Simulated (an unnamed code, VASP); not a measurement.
# Cross-check of Li2O between VASP and the unnamed code, part 2 of 2

Aim: how closely do two programs agree when they are given the same cell, functional and k mesh?  The cell comes out of the VASP series on this material, whose earlier steps may have relaxed, scaled or displaced it; both programs get it as it stands.

VASP 6.6.1 and the unnamed code.

So far. Step 4 (Comparison): The walks stopped with 0.04 GPa left in the unnamed code and 0.03 GPa in VASP; each walk ends within a tolerance, so the volume difference is uncertain by about these residues over the bulk modulus, most in soft cells.

### 5. VASP: band structure, r2SCAN-EpsX

Level of this step: r2SCAN-EpsX, exact-exchange share 1/2.927; plane waves and PAW (O, Li_sv) (VASP).

The same path points are solved in both programs, so levels can be compared one by one. The cell compared in this pair holds 24.65 Å³, against 22.55 Å³ for the pair before.

File INCAR:

```
SYSTEM = Li2O
PREC = Accurate
ENCUT = 580
EDIFF = 1E-06
NELM = 100
ISMEAR = 0
SIGMA = 0.03
LREAL = .FALSE.
ALGO = Normal
LHFCALC = .TRUE.
AEXX = 0.342
METAGGA = R2SCAN
LASPH = .TRUE.
NBANDS = 12
PRECFOCK = Fast
HFRCUT = -1
LORBIT = 11
LWAVE = .FALSE.
LCHARG = .FALSE.
KPAR = 4
```

File POSCAR:

```
Li2O
1.0
    0.0000000000      2.3100000000      2.3100000000
    2.3100000000      0.0000000000      2.3100000000
    2.3100000000      2.3100000000      0.0000000000
O Li
1 2
Direct
    0.0000000000      0.0000000000      0.0000000000
    0.7500000000      0.7500000000      0.7500000000
    0.2500000000      0.2500000000      0.2500000000
```

File KPOINTS:

```
Automatic mesh
0
Gamma
5 5 5
0 0 0
```

File KPOINTS_OPT:

```
Line mode
10
Line-mode
Reciprocal
  0.00000000   0.00000000   0.00000000 GAMMA
  0.50000000   0.00000000   0.50000000 X

  0.50000000   0.00000000   0.50000000 X
  0.50000000   0.25000000   0.75000000 W

  0.50000000   0.25000000   0.75000000 W
  0.37500000   0.37500000   0.75000000 K

  0.37500000   0.37500000   0.75000000 K
  0.00000000   0.00000000   0.00000000 GAMMA

  0.00000000   0.00000000   0.00000000 GAMMA
  0.50000000   0.50000000   0.50000000 L

  0.50000000   0.50000000   0.50000000 L
  0.62500000   0.25000000   0.62500000 U

  0.62500000   0.25000000   0.62500000 U
  0.50000000   0.25000000   0.75000000 W

  0.50000000   0.25000000   0.75000000 W
  0.50000000   0.50000000   0.50000000 L

  0.50000000   0.50000000   0.50000000 L
  0.37500000   0.37500000   0.75000000 K

  0.62500000   0.25000000   0.62500000 U
  0.50000000   0.00000000   0.50000000 X
```

The projector-augmented-wave data sets are O and Li_sv (PBE family, release 64).

Started as:

```sh
mpirun -np 4 vasp_std
```

Numbers of over 12 decimals in the logs are rounded to 6 here.

Log:

```text
[banner, memory and clock lines left out]
running    4 mpi-ranks, on    1 nodes
[...]
|                                                                             |
|               ----> ADVICE to this user running VASP <----                  |
|                                                                             |
|     You enforced a specific xc type in the INCAR file but a different       |
|     [... a line on the potential file left out ...]
|     I HOPE YOU KNOW WHAT YOU ARE DOING!                                     |
|                                                                             |

 LDA part: xc-table for (None), standard interpolation
 found WAVECAR, reading the header
 POSCAR, INCAR and KPOINTS ok, starting setup
[...]
HFRCUT set to (new)   9.027395
 reading WAVECAR
 the WAVECAR file was read successfully
 initial charge from wavefunction
 entering main loop
       N       E                     dE             d eps       ncg     rms          rms(c)
[...]
DAV:  17    -0.204311186026E+02   -0.12274E-05   -0.72888E-09   120   0.841E-04    0.191E-04
DAV:  18    -0.204311193104E+02   -0.70778E-06   -0.36941E-09   120   0.571E-04
   1 F= -.20431119E+02 E0= -.20431119E+02  d E =-.344518E-19
 Start KPOINTS_OPT (optional k-point list driver)
k-point batch [1-10\100]
       N       E                     dE             ncg
DAV:   1    -0.164500451514E+04   -0.43222E+04      240
DAV:   2    -0.235647261594E+04   -0.71147E+03      292
DAV:   3    -0.242147278425E+04   -0.65000E+02      404
DAV:   4    -0.242387025220E+04   -0.23975E+01      316
DAV:   5    -0.242389769308E+04   -0.27441E-01      312
DAV:   6    -0.242389806343E+04   -0.37035E-03      316
DAV:   7    -0.242389806714E+04   -0.37162E-05      284
DAV:   8    -0.242389806719E+04   -0.43965E-07      208
[...]
k-point batch [91-100\100]
       N       E                     dE             ncg
DAV:   1    -0.175767119171E+04   -0.72872E+04      240
DAV:   2    -0.239182895587E+04   -0.63416E+03      280
DAV:   3    -0.246625289269E+04   -0.74424E+02      456
DAV:   4    -0.246732419694E+04   -0.10713E+01      284
DAV:   5    -0.246733290500E+04   -0.87081E-02      280
DAV:   6    -0.246733300623E+04   -0.10124E-03      296
DAV:   7    -0.246733300807E+04   -0.18318E-05      304
DAV:   8    -0.246733300810E+04   -0.29450E-07      236
```

OUTCAR, selected parts (step 5):

```text
 POSITION                                       TOTAL-FORCE (eV/Angst)
 -----------------------------------------------------------------------------------
      0.00000      0.00000      0.00000        -0.000000      0.000000     -0.000000
      3.46500      3.46500      3.46500        -0.000000     -0.000000     -0.000000
      1.15500      1.15500      1.15500         0.000000      0.000000      0.000000
 -----------------------------------------------------------------------------------
    total drift:                                0.000000      0.000000      0.000000

  FREE ENERGIE OF THE ION-ELECTRON SYSTEM (eV)
  ---------------------------------------------------
  free  energy   TOTEN  =       -20.4311193104 eV

  energy  without entropy=      -20.4311193104  energy(sigma->0) =      -20.43111931

[... 3 further parts left out ...]
[key lines of the parts left out:]
E-fermi :  -0.9167
```

### 6. The unnamed code: band structure, r2SCAN-EpsX

The same cell, functional, mesh and smearing now go to the unnamed code, which takes its cutoff from its data sets.

File input.yaml:

```yaml
crystal:
  lattice:
    - [0.0, 2.31, 2.31]
    - [2.31, 0.0, 2.31]
    - [2.31, 2.31, 0.0]
  atoms:
    - { symbol: O, position: [0.0, 0.0, 0.0] }
    - { symbol: Li, position: [0.75, 0.75, 0.75] }
    - { symbol: Li, position: [0.25, 0.25, 0.25] }
hamiltonian:
  xc: { exchange: r2scan, correlation: r2scan, exx: { coeff: 0.342 } }
  pseudopotentials: { kind: paw }
kpoints:
  mp_grid: { grid: [5, 5, 5] }
  band_path:
    path:
      - [0.0, 0.0, 0.0]
      - [0.5, 0.0, 0.5]
      - [0.5, 0.22222, 0.72222]
      - [0.40278, 0.34722, 0.75]
      - [0.125, 0.125, 0.25]
      - [0.27778, 0.27778, 0.27778]
      - [0.55556, 0.38889, 0.55556]
      - [0.58333, 0.25, 0.66667]
      - [0.5, 0.30556, 0.69444]
      - [0.48611, 0.48611, 0.52778]
      - [0.625, 0.25, 0.625]
      - [0.5, 0.0, 0.5]
    npoints: 1
scf:
  occupations: { method: gaussian, width: 0.03 }
  n_extra_bands: 7
output:
  forces: true
  stress: true
  eigenvalues: true
  write_density: true
  write_potential: true
  elf: true
  volumetric_format: npy
```

Started as:

```sh
dft run input.yaml --threads 4 --pin off --max-ram 9216MiB --backend cpu --events-out ev --progress --plain --runs-dir out
```

Log:

```text
[...]
--- Band table (eV; the first three rows and the last of 10) ---
  k-point 0: bands = [... 2 lower, -17.4825, 0.4784, 0.4784, 0.4784, 9.3596, 16.6835, 16.6835, 16.6835, ... 3 higher]
  k-point 1: bands = [... 2 lower, -17.3998, -0.7289, 0.2971, 0.2971, 10.4290, 16.6467, 17.1087, 17.1087, ... 3 higher]
  k-point 2: bands = [... 2 lower, -17.2541, -2.3151, 0.0288, 0.0288, 12.7098, 15.3233, 16.7819, 16.7819, ... 3 higher]
  k-point 9: bands = [... 2 lower, -17.1789, -1.7337, -1.0458, -0.7228, 11.2802, 15.4142, 18.7865, 19.0355, ... 3 higher]
[key lines of the parts left out:]
Free energy (F): -981.584425 eV
Fermi energy:    4.917852 eV
P = ⅓ Tr σ = -5.1794 GPa (-51.794 kbar)
```

Elapsed: 7 s, on 4 threads of Intel Xeon 6975P-C (Granite Rapids), shared host; peak memory 0.63 GiB.

### 7. Differences

What differs besides the data sets and the points named for the pairs above, as far as they apply: exact exchange at q = 0 is treated differently, which shows on coarse meshes; VASP keeps PBE cores, the unnamed code makes them for the functional; the cutoff is 500 eV in the unnamed code and 580 eV in VASP; VASP takes a coarser grid for exact exchange (PRECFOCK = Fast). Total energies have different zeros and are not compared.

Compared:

| quantity | unnamed code | VASP | difference |
| --- | --- | --- | --- |
| gap over the path points (eV) | 8.537 | 8.528 | +0.009 |

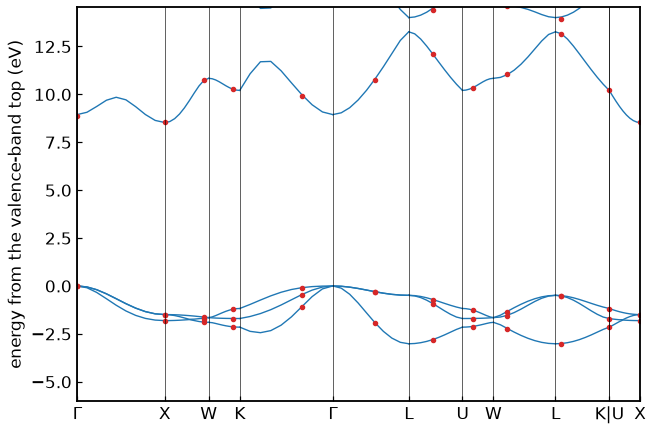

Bands from VASP (lines) and levels from the unnamed code (dots). Dots without a line are higher empty bands that the VASP plot leaves out.

Levels at points of the path, from each program's valence-band top (eV; 3 filled, then empty):

| k (reciprocal lattice) | unnamed code | VASP |
| --- | --- | --- |
| 0.000 0.000 0.000 | 0.00 0.00 0.00 8.88 16.20 | 0.00 0.00 0.00 8.94 16.27 |
| 0.500 0.000 0.500 | -1.84 -1.50 -1.50 8.54 18.16 | -1.81 -1.49 -1.49 8.53 18.21 |
| 0.500 0.222 0.722 | -1.89 -1.70 -1.64 10.74 14.77 | -1.89 -1.68 -1.62 10.73 14.81 |
| 0.403 0.347 0.750 | -2.14 -1.72 -1.22 10.28 15.76 | -2.13 -1.70 -1.21 10.27 15.81 |
| 0.125 0.125 0.250 | -1.09 -0.46 -0.09 9.94 16.05 | -1.08 -0.45 -0.09 9.99 16.11 |
| 0.278 0.278 0.278 | -1.93 -0.30 -0.30 10.76 15.87 | -1.92 -0.30 -0.30 10.80 15.94 |
| 0.556 0.389 0.556 | -2.82 -0.92 -0.71 12.12 14.41 | -2.80 -0.91 -0.70 12.12 14.49 |
| 0.583 0.250 0.667 | -2.12 -1.72 -1.26 10.36 15.56 | -2.11 -1.70 -1.26 10.35 15.61 |
| 0.500 0.306 0.694 | -2.23 -1.55 -1.34 11.04 14.60 | -2.22 -1.53 -1.33 11.03 14.64 |
| 0.486 0.486 0.528 | -3.02 -0.52 -0.51 13.15 13.95 | -3.00 -0.52 -0.50 13.16 14.04 |

Among the levels compared (up to four filled and three empty ones at each point), filled levels agree within 30 meV and empty ones within 94 meV.

### 8. Results

```json
{
  "difference in volume (relaxation of cell and atoms, LDA)": "0.55 %",
  "difference in gap over the path points (band structure, r2SCAN-EpsX)": "0.0091 eV"
}
```

The difference in volume is 0.55 % (relaxation of cell and atoms, LDA), within the 1.2 % picked in this series as the mark of a large difference, as far as the stopping tolerances let one tell. How closely two codes agree says nothing of how well the functional describes the real material.

[Lines on the potential files, build, host, timing and source positions are cut from VASP's logs without a mark.]

[Logs are printed without paths, hosts, clocks, repeated set-up lines and the standing remarks that a program may print on its own settings, such as how far it seeks lower states.]

[Hosts, paths, dates, database ids (printed as entryN), source tags and the programs' standing remarks are cut or masked in the printed files.]
